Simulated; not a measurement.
# CH₈SSi₂: single points with varied inputs

How do the results and run time of CH₈SSi₂ respond when the settings are drawn wide?

Computed with an electronic-structure code, Gaussian basis. Level: the settings change from run to run.

### Step 1. The geometry

The geometry comes from an earlier relaxation with PBE0-D4 in a triple-zeta def2 set; it is a stationary point, not always the lowest conformer.

SMILES `[SiH3]CS[SiH3]`, 12 atoms, charge 0, spin multiplicity 1.

Atoms are counted from 1 here; the program's logs count them from 0.

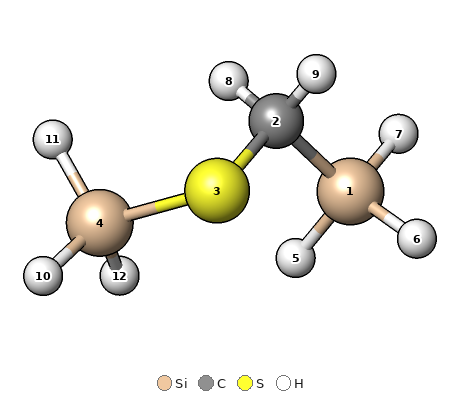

The geometry (silicon light orange, carbon grey, sulfur yellow, hydrogen white); atoms are numbered from 1 in the order of the file.

Coordinates:

```tsv
atom	x (Å)	y (Å)	z (Å)
Si1	-1.65174	0.82320	0.35250
C2	-0.64814	-0.74004	0.64913
S3	1.05787	-0.32762	1.16489
Si4	2.01758	-0.21738	-0.72946
H5	-1.02008	1.63086	-0.72072
H6	-1.69932	1.61379	1.60764
H7	-3.04015	0.47167	-0.05832
H8	-0.63330	-1.39785	-0.22326
H9	-1.07978	-1.31673	1.47050
H10	3.44766	0.04295	-0.43643
H11	1.85914	-1.50454	-1.45881
H12	1.46716	0.86658	-1.58388
```

### Step 2. wB97X/def2-TZVP

This run has unrestricted orbitals, a grid of angular degree 23.

File in.yaml:

```yaml
crystal:
  periodic: [false, false, false]
  atoms:
    - {symbol: Si, position_ang: [-1.651739, 0.823204, 0.352503]}
    - {symbol: C, position_ang: [-0.648143, -0.740036, 0.649132]}
    - {symbol: S, position_ang: [1.057870, -0.327624, 1.164894]}
    - {symbol: Si, position_ang: [2.017579, -0.217376, -0.729461]}
    - {symbol: H, position_ang: [-1.020080, 1.630857, -0.720717]}
    - {symbol: H, position_ang: [-1.699316, 1.613786, 1.607645]}
    - {symbol: H, position_ang: [-3.040154, 0.471666, -0.058317]}
    - {symbol: H, position_ang: [-0.633297, -1.397848, -0.223256]}
    - {symbol: H, position_ang: [-1.079782, -1.316727, 1.470504]}
    - {symbol: H, position_ang: [3.447663, 0.042953, -0.436430]}
    - {symbol: H, position_ang: [1.859143, -1.504538, -1.458815]}
    - {symbol: H, position_ang: [1.467156, 0.866582, -1.583880]}
basis:
  gaussian: {orbitals: def2-TZVP, final_grid: {core_spheres: 8, valence_spheres: 7, degree: 23}}
magnetization: {spin_polarized: true, initial_magnetization: 0}
hamiltonian: {xc: {name: wB97X}}
output: {forces: true}
```

The run is started by

```console
$ dft run in.yaml --threads 4 --pin off --events-out ev --progress --plain --max-ram 10444MiB
```

Log, cut to the lines that bear on the results:

```text
Functional definition: wB97X
  name "wB97X"
  cite "Chai & Head-Gordon, J. Chem. Phys. 128, 084106 (2008) doi:10.1063/1.2834918"
  cite "Becke, J. Chem. Phys. 107, 8554 (1997) doi:10.1063/1.475007"
[...]
  # The coefficients of nought are those of the uniform gas.
[...]
      + exact_x_lr(omega)
[...]
      + integral(e_c_pw_opposite_spin*poly(b97_u_opposite, 1, cos1, cos2, cos3, cos4))
1307 factors; their error is unknown
356 factors; integrals over basis functions are off by at most 1.3e-5 eV
[...]
mean field -27759.13464093 eV, -1020.1293822368 hartree, gradient 2.9e-5 eV, S^2 0.000000; 0 other end points of the search recorded, 0 dependent functions left out
[...]
reference -27759.13460037 eV, -1020.1293807462 hartree; 29, 29 occupied and 161, 161 virtual orbitals, 1307 factors
Total energy: -27759.13460037 eV, -1020.1293807462 hartree
Atom 0 at    -1.651739     0.823204     0.352503 Å, force    -0.072559     0.024397    -0.000320 eV/Å
Atom 1 at    -0.648143    -0.740036     0.649132 Å, force     0.014559     0.027732     0.038546 eV/Å
Atom 2 at     1.057870    -0.327624     1.164894 Å, force    -0.016741    -0.037291    -0.086154 eV/Å
Atom 3 at     2.017579    -0.217376    -0.729461 Å, force     0.064560     0.000463    -0.027823 eV/Å
Atom 4 at    -1.020080     1.630857    -0.720717 Å, force    -0.019124    -0.032618     0.042771 eV/Å
Atom 5 at    -1.699316     1.613786     1.607645 Å, force     0.000079    -0.034229    -0.060268 eV/Å
Atom 6 at    -3.040154     0.471666    -0.058317 Å, force     0.076811     0.015131     0.020905 eV/Å
Atom 7 at    -0.633297    -1.397848    -0.223256 Å, force     0.005866     0.016718     0.034705 eV/Å
Atom 8 at    -1.079782    -1.316727     1.470504 Å, force     0.007754     0.019741    -0.046364 eV/Å
Atom 9 at     3.447663     0.042953    -0.436430 Å, force    -0.077677    -0.015504    -0.025772 eV/Å
Atom 10 at     1.859143    -1.504538    -1.458815 Å, force     0.001862     0.072048     0.053725 eV/Å
Atom 11 at     1.467156     0.866582    -1.583880 Å, force     0.014608    -0.056586     0.056048 eV/Å
Dipole moment:    -0.143418    -0.141370    -0.163542 e Å
```

It took 4 s on 4 threads of AMD EPYC 7B13, shared host; peak memory 0.73 GiB.

Largest force 0.095 eV/Å, dipole 1.25 D, ⟨S²⟩ 0.000.

### Step 3. B97M-V/def2-TZVPD

This run has multiplicity 3.

Changes to in.yaml since step 2:

```diff
@@ -16,5 +16,5 @@
 basis:
-  gaussian: {orbitals: def2-TZVP, final_grid: {core_spheres: 8, valence_spheres: 7, degree: 23}}
-magnetization: {spin_polarized: true, initial_magnetization: 0}
-hamiltonian: {xc: {name: wB97X}}
+  gaussian: {orbitals: def2-TZVPD}
+magnetization: {spin_polarized: true, initial_magnetization: 2}
+hamiltonian: {xc: {name: B97M-V}}
 output: {forces: true}
```

The command is unchanged.

Log, cut to the lines that bear on the results:

```text
Functional definition: B97M-V
  name "B97M-V"
  cite "Mardirossian & Head-Gordon, J. Chem. Phys. 142, 074111 (2015) doi:10.1063/1.4907719"
  cite "Becke, J. Chem. Phys. 107, 8554 (1997) doi:10.1063/1.475007"
  cite "Vydrov & Van Voorhis, J. Chem. Phys. 133, 244103 (2010) doi:10.1063/1.3521275"
  # Of w^i u^j: cxij and so on, Table III.
[...]
  gx(w, u) = cx00 + cx01*u + cx02*u^2 + (cx10 + cx11*u)*w
  gss(w, u) = css00 + css02*u^2 + css10*w + (css32*w^3 + css42*w^4)*u^2
  gos(w, u) = cos00 + cos01*u + cos03*u^3 + cos10*w + cos32*w^3*u^2
[...]
      + integral(e_c_pw_mod_opposite_spin*gos(b97_w_opposite, b97_u_opposite)) + vv10(b, c)
1425 factors; their error is unknown
[...]
mean field -27748.12563423 eV, -1019.7248087028 hartree, gradient 3.5e-5 eV, S^2 2.005785; 6 other end points of the search recorded, 0 dependent functions left out
[...]
Atom 2 at     1.057870    -0.327624     1.164894 Å, force     0.891285     0.377279     1.429324 eV/Å
Atom 3 at     2.017579    -0.217376    -0.729461 Å, force     0.198182    -0.057616    -0.776794 eV/Å
Atom 4 at    -1.020080     1.630857    -0.720717 Å, force     0.071773    -0.097924     0.032918 eV/Å
Atom 5 at    -1.699316     1.613786     1.607645 Å, force     0.077162    -0.067061     0.008521 eV/Å
Atom 6 at    -3.040154     0.471666    -0.058317 Å, force     0.110471     0.055145     0.048796 eV/Å
Atom 7 at    -0.633297    -1.397848    -0.223256 Å, force    -0.029690     0.251922    -0.309635 eV/Å
Atom 8 at    -1.079782    -1.316727     1.470504 Å, force    -0.164164     0.222262     0.255737 eV/Å
Atom 9 at     3.447663     0.042953    -0.436430 Å, force    -0.052726    -0.021423    -0.049883 eV/Å
Atom 10 at     1.859143    -1.504538    -1.458815 Å, force     0.166838    -0.108689    -0.095370 eV/Å
Atom 11 at     1.467156     0.866582    -1.583880 Å, force     0.079715     0.166662    -0.071257 eV/Å
Dipole moment:     0.127796    -0.077266    -0.118070 e Å
```

Wall time 25 s (4 threads of AMD EPYC 7B13, shared host); peak memory 0.82 GiB.

Largest force 1.726 eV/Å, dipole 0.91 D, ⟨S²⟩ 2.006.

### Step 4. RPA/aug-cc-pVDZ

Set apart from the defaults: atoms shaken by 0.08 Å, a point charge of 0.50 e beside it.

File in.yaml:

```yaml
crystal:
  periodic: [false, false, false]
  atoms:
    - {symbol: Si, position_ang: [-1.627775, 0.777251, 0.254562]}
    - {symbol: C, position_ang: [-0.600513, -0.619571, 0.648547]}
    - {symbol: S, position_ang: [1.160814, -0.299399, 1.119888]}
    - {symbol: Si, position_ang: [2.046176, -0.084327, -0.621376]}
    - {symbol: H, position_ang: [-1.037377, 1.555173, -0.821205]}
    - {symbol: H, position_ang: [-1.634134, 1.628691, 1.615775]}
    - {symbol: H, position_ang: [-3.045903, 0.506853, -0.060559]}
    - {symbol: H, position_ang: [-0.736207, -1.528750, -0.130799]}
    - {symbol: H, position_ang: [-1.082374, -1.253329, 1.444764]}
    - {symbol: H, position_ang: [3.499525, -0.059677, -0.411988]}
    - {symbol: H, position_ang: [1.995278, -1.537216, -1.357045]}
    - {symbol: H, position_ang: [1.526992, 0.774450, -1.663392]}
basis:
  gaussian: {orbitals: aug-cc-pVDZ, point_charges: [{charge: 0.50, position_ang: [6.604, 0.173, 0.278]}]}
hamiltonian: {xc: {name: PBE0}}
correlation: {method: rpa}
```

Same command.

Log, cut to the lines that bear on the results:

```text
Functional definition: PBE0
  name "PBE0"
  cite "Adamo & Barone, J. Chem. Phys. 110, 6158 (1999) doi:10.1063/1.478522"
  cite "Perdew, Burke & Ernzerhof, Phys. Rev. Lett. 77, 3865 (1996) doi:10.1103/PhysRevLett.77.3865"
  parent pbe
[...]
1744 factors; integrals over basis functions are off by at most 8.5e-4 eV
[...]
mean field -27745.20870518 eV, -1019.6176135374 hartree, gradient 3.2e-6 eV, S^2 0.000000; 0 other end points of the search recorded, 0 dependent functions left out
16 core orbitals not correlated: weight in the atoms' cores, before any rotation towards them, 1.000 or more for the frozen orbitals, at most 0.000 for the correlated occupied ones
reference -27697.28822688 eV, -1017.8565684417 hartree; 13, 13 occupied and 147, 147 virtual orbitals, 1744 factors
Total energy: -27720.35500817 eV, -1018.7042570187 hartree
```

Run time: 4.4 s. Hardware: 4 threads of AMD EPYC 7B13, shared host; peak memory 0.58 GiB.

### Step 5. B2GP-PLYP/def2-mTZVPP

File in.yaml:

```yaml
crystal:
  periodic: [false, false, false]
  atoms:
    - {symbol: Si, position_ang: [-1.651739, 0.823204, 0.352503]}
    - {symbol: C, position_ang: [-0.648143, -0.740036, 0.649132]}
    - {symbol: S, position_ang: [1.057870, -0.327624, 1.164894]}
    - {symbol: Si, position_ang: [2.017579, -0.217376, -0.729461]}
    - {symbol: H, position_ang: [-1.020080, 1.630857, -0.720717]}
    - {symbol: H, position_ang: [-1.699316, 1.613786, 1.607645]}
    - {symbol: H, position_ang: [-3.040154, 0.471666, -0.058317]}
    - {symbol: H, position_ang: [-0.633297, -1.397848, -0.223256]}
    - {symbol: H, position_ang: [-1.079782, -1.316727, 1.470504]}
    - {symbol: H, position_ang: [3.447663, 0.042953, -0.436430]}
    - {symbol: H, position_ang: [1.859143, -1.504538, -1.458815]}
    - {symbol: H, position_ang: [1.467156, 0.866582, -1.583880]}
basis:
  gaussian: {orbitals: def2-mTZVPP}
hamiltonian: {xc: {name: B2GP-PLYP}}
```

Launched as before.

Log, cut to the lines that bear on the results:

```text
Functional definition: B2GP-PLYP
  name "B2GP-PLYP"
  cite "Karton, Tarnopolsky, Lamère, Schatz & Martin, J. Phys. Chem. A 112, 12868 (2008) doi:10.1021/jp801805p"
  cite "Becke, Phys. Rev. A 38, 3098 (1988) doi:10.1103/PhysRevA.38.3098"
  cite "Lee, Yang & Parr, Phys. Rev. B 37, 785 (1988) doi:10.1103/PhysRevB.37.785"
[...]
1313 factors; integrals over basis functions are off by at most 1.4e-3 eV
[...]
mean field -27737.26392362 eV, -1019.3256482001 hartree, gradient 5.4e-6 eV, S^2 0.000000; 0 other end points of the search recorded, 0 dependent functions left out
16 core orbitals not correlated: weight in the atoms' cores, before any rotation towards them, 1.000 or more for the frozen orbitals, at most 0.000 for the correlated occupied ones
reference -27737.26406400 eV, -1019.3256533593 hartree; 13, 13 occupied and 111, 111 virtual orbitals, 1313 factors
second order -16.27347736 eV of doubles, -0.00000000 eV of singles
Total energy: -27743.12251585 eV, -1019.5409474938 hartree
```

Wall time 1.9 s (4 threads of AMD EPYC 7B13, shared host).

### Step 6. BCCD(T)/6-31++G**

This run has multiplicity 3, correlated electrons set to outside_noble_gas.

Changes to in.yaml since step 5:

```diff
@@ -16,3 +16,5 @@
 basis:
-  gaussian: {orbitals: def2-mTZVPP}
-hamiltonian: {xc: {name: B2GP-PLYP}}
+  gaussian: {orbitals: "6-31++G**"}
+magnetization: {spin_polarized: true, initial_magnetization: 2}
+hamiltonian: {xc: {name: HF}}
+correlation: {method: bccd_t, electrons: outside_noble_gas}
```

The command is unchanged.

Log, cut to the lines that bear on the results:

```text
Functional definition: HF
  name "HF"
  cite "Fock, Z. Phys. 61, 126 (1930) doi:10.1007/BF01340294"
  parent pbe
[...]
1199 factors; integrals over basis functions are off by at most 1.5e-3 eV
[...]
mean field -27692.99795867 eV, -1017.6989039928 hartree, gradient 1.8e-6 eV, S^2 2.019499; 12 other end points of the search recorded, 0 dependent functions left out
determinant -27692.99795867 eV, -1017.6989039928 hartree, with singles and doubles -27707.48144751 eV, -1018.2311623905 hartree
determinant -27692.55667614 eV, -1017.6826871591 hartree, with singles and doubles -27707.17451889 eV, -1018.2198829717 hartree
determinant -27692.99795867 eV, -1017.6989039928 hartree, with singles and doubles -27707.47606345 eV, -1018.2309645299 hartree
determinant -27692.55667614 eV, -1017.6826871591 hartree, with singles and doubles -27707.14534506 eV, -1018.2188108534 hartree
16 core orbitals not correlated: weight in the atoms' cores, before any rotation towards them, 1.000 or more for the frozen orbitals, at most 0.000 for the correlated occupied ones
reference -27692.99795867 eV, -1017.6989039928 hartree; 14, 12 occupied and 106, 108 virtual orbitals, 1199 factors
second order -12.60114871 eV of doubles, -0.00000000 eV of singles
cycle   1  -14.44324287 eV  change    3.5e-2 eV  update   2.6e-2
[...]
cycle  17  -14.45113852 eV  change   -4.1e-6 eV  update   3.0e-5
perturbative correction -0.51654770 eV, -0.0189827777 hartree
Total energy: -27707.96564488 eV, -1018.2489563157 hartree
```

Run time: 2.2 min. Hardware: 4 threads of AMD EPYC 7B13, shared host; peak memory 2.3 GiB.

⟨S²⟩ 2.019.

### Step 7. rPW86-PBE/def2-TZVPD

This run has coordinates scaled by 1.25, a grid of angular degree 23, finite nuclei, D4 dispersion.

File in.yaml:

```yaml
crystal:
  periodic: [false, false, false]
  atoms:
    - {symbol: Si, position_ang: [-2.064674, 1.029005, 0.440628]}
    - {symbol: C, position_ang: [-0.810178, -0.925046, 0.811415]}
    - {symbol: S, position_ang: [1.322337, -0.409530, 1.456117]}
    - {symbol: Si, position_ang: [2.521974, -0.271720, -0.911827]}
    - {symbol: H, position_ang: [-1.275100, 2.038571, -0.900896]}
    - {symbol: H, position_ang: [-2.124145, 2.017232, 2.009556]}
    - {symbol: H, position_ang: [-3.800193, 0.589583, -0.072896]}
    - {symbol: H, position_ang: [-0.791621, -1.747310, -0.279070]}
    - {symbol: H, position_ang: [-1.349728, -1.645909, 1.838130]}
    - {symbol: H, position_ang: [4.309579, 0.053691, -0.545538]}
    - {symbol: H, position_ang: [2.323929, -1.880672, -1.823519]}
    - {symbol: H, position_ang: [1.833945, 1.083228, -1.979850]}
basis:
  gaussian: {orbitals: def2-TZVPD, final_grid: {core_spheres: 8, valence_spheres: 7, degree: 23}, nuclear_model: gaussian}
hamiltonian: {xc: {name: rPW86-PBE}, dispersion: d4}
output: {forces: true}
```

Same command.

Log, cut to the lines that bear on the results:

```text
Functional definition: rPW86-PBE
  name "rPW86-PBE"
  cite "Murray, Lee & Langreth, J. Chem. Theory Comput. 5, 2754 (2009) doi:10.1021/ct900365q"
  cite "Perdew, Burke & Ernzerhof, Phys. Rev. Lett. 77, 3865 (1996) doi:10.1103/PhysRevLett.77.3865"
  parent pbe
[...]
1425 factors; their error is unknown
[...]
mean field -27780.10581761 eV, -1020.9000587651 hartree, gradient 1.9e-5 eV, S^2 0.000000; 0 other end points of the search recorded, 0 dependent functions left out
[...]
reference -27780.10600822 eV, -1020.9000657698 hartree; 29, 29 occupied and 212, 212 virtual orbitals, 1425 factors
Total energy: -27780.49182380 eV, -1020.9142442309 hartree
Atom 0 at    -2.064674     1.029005     0.440628 Å, force     0.163154     0.039715     0.056889 eV/Å
Atom 1 at    -0.810178    -0.925046     0.811415 Å, force    -0.796987    -1.716184    -0.034189 eV/Å
Atom 2 at     1.322337    -0.409530     1.456117 Å, force    -1.473957    -0.483074    -2.984875 eV/Å
Atom 3 at     2.521974    -0.271720    -0.911827 Å, force     0.125590    -0.054124    -0.221433 eV/Å
Atom 4 at    -1.275100     2.038571    -0.900896 Å, force    -1.168132    -1.553144     2.034339 eV/Å
Atom 5 at    -2.124145     2.017232     2.009556 Å, force     0.107855    -1.525282    -2.391166 eV/Å
Atom 6 at    -3.800193     0.589583    -0.072896 Å, force     2.593504     0.616877     0.766840 eV/Å
Atom 7 at    -0.791621    -1.747310    -0.279070 Å, force     0.101853     2.546116     3.255183 eV/Å
Atom 8 at    -1.349728    -1.645909     1.838130 Å, force     1.781478     2.235828    -3.007686 eV/Å
Atom 9 at     4.309579     0.053691    -0.545538 Å, force    -2.729464    -0.498140    -0.532637 eV/Å
Atom 10 at     2.323929    -1.880672    -1.823519 Å, force     0.289966     2.407886     1.404658 eV/Å
Atom 11 at     1.833945     1.083228    -1.979850 Å, force     1.005138    -2.016474     1.654076 eV/Å
Dipole moment:    -0.117248    -0.075628    -0.231491 e Å
```

Wall time 2 s (4 threads of AMD EPYC 7B13, shared host).

Largest force 4.150 eV/Å, dipole 1.30 D.

### Step 8. r2SCAN/aug-cc-pVDZ

Set apart from the defaults: rVV10 dispersion, relativity set to none.

File in.yaml:

```yaml
crystal:
  periodic: [false, false, false]
  atoms:
    - {symbol: Si, position_ang: [-1.651739, 0.823204, 0.352503]}
    - {symbol: C, position_ang: [-0.648143, -0.740036, 0.649132]}
    - {symbol: S, position_ang: [1.057870, -0.327624, 1.164894]}
    - {symbol: Si, position_ang: [2.017579, -0.217376, -0.729461]}
    - {symbol: H, position_ang: [-1.020080, 1.630857, -0.720717]}
    - {symbol: H, position_ang: [-1.699316, 1.613786, 1.607645]}
    - {symbol: H, position_ang: [-3.040154, 0.471666, -0.058317]}
    - {symbol: H, position_ang: [-0.633297, -1.397848, -0.223256]}
    - {symbol: H, position_ang: [-1.079782, -1.316727, 1.470504]}
    - {symbol: H, position_ang: [3.447663, 0.042953, -0.436430]}
    - {symbol: H, position_ang: [1.859143, -1.504538, -1.458815]}
    - {symbol: H, position_ang: [1.467156, 0.866582, -1.583880]}
basis:
  gaussian: {orbitals: aug-cc-pVDZ}
hamiltonian: {xc: {name: r2SCAN}, dispersion: rvv10, pseudopotentials: {relativity: none}}
output: {forces: true}
```

Same command.

Log, cut to the lines that bear on the results:

```text
Functional definition: r2SCAN+rVV10
  name "r2SCAN+rVV10"
  cite "Furness, Kaplan, Ning, Perdew & Sun, J. Phys. Chem. Lett. 11, 8208 (2020) doi:10.1021/acs.jpclett.0c02405"
  cite "Furness, Kaplan, Ning, Perdew & Sun, J. Phys. Chem. Lett. 11, 9248 (2020) doi:10.1021/acs.jpclett.0c03077"
  cite "Vydrov & Van Voorhis, J. Chem. Phys. 133, 244103 (2010) doi:10.1063/1.3521275"
  cite "Sabatini, Gorni & de Gironcoli, Phys. Rev. B 87, 041108(R) (2013) doi:10.1103/PhysRevB.87.041108"
  cite "Ning et al., Phys. Rev. B 106, 075422 (2022) doi:10.1103/PhysRevB.106.075422"
  parent "r2scan"
[...]
1754 factors; their error is unknown
[...]
mean field -27752.92531506 eV, -1019.9011937199 hartree, gradient 1.2e-5 eV, S^2 0.000000; 0 other end points of the search recorded, 0 dependent functions left out
[...]
Atom 2 at     1.057870    -0.327624     1.164894 Å, force     0.246249     0.059008     0.559841 eV/Å
Atom 3 at     2.017579    -0.217376    -0.729461 Å, force     0.158082     0.022555    -0.278146 eV/Å
Atom 4 at    -1.020080     1.630857    -0.720717 Å, force     0.084754     0.103487    -0.138558 eV/Å
Atom 5 at    -1.699316     1.613786     1.607645 Å, force    -0.002305     0.097836     0.164853 eV/Å
Atom 6 at    -3.040154     0.471666    -0.058317 Å, force    -0.186586    -0.051956    -0.057082 eV/Å
Atom 7 at    -0.633297    -1.397848    -0.223256 Å, force     0.002173    -0.184004    -0.203475 eV/Å
Atom 8 at    -1.079782    -1.316727     1.470504 Å, force    -0.103150    -0.157593     0.187900 eV/Å
Atom 9 at     3.447663     0.042953    -0.436430 Å, force     0.178853     0.032845     0.043129 eV/Å
Atom 10 at     1.859143    -1.504538    -1.458815 Å, force    -0.023930    -0.184170    -0.085375 eV/Å
Atom 11 at     1.467156     0.866582    -1.583880 Å, force    -0.081006     0.157374    -0.109443 eV/Å
Dipole moment:    -0.141266    -0.139546    -0.164261 e Å
```

It took 6 s on 4 threads of AMD EPYC 7B13, shared host.

Largest force 0.614 eV/Å, dipole 1.24 D.

(Continued in part 2 of 2.)
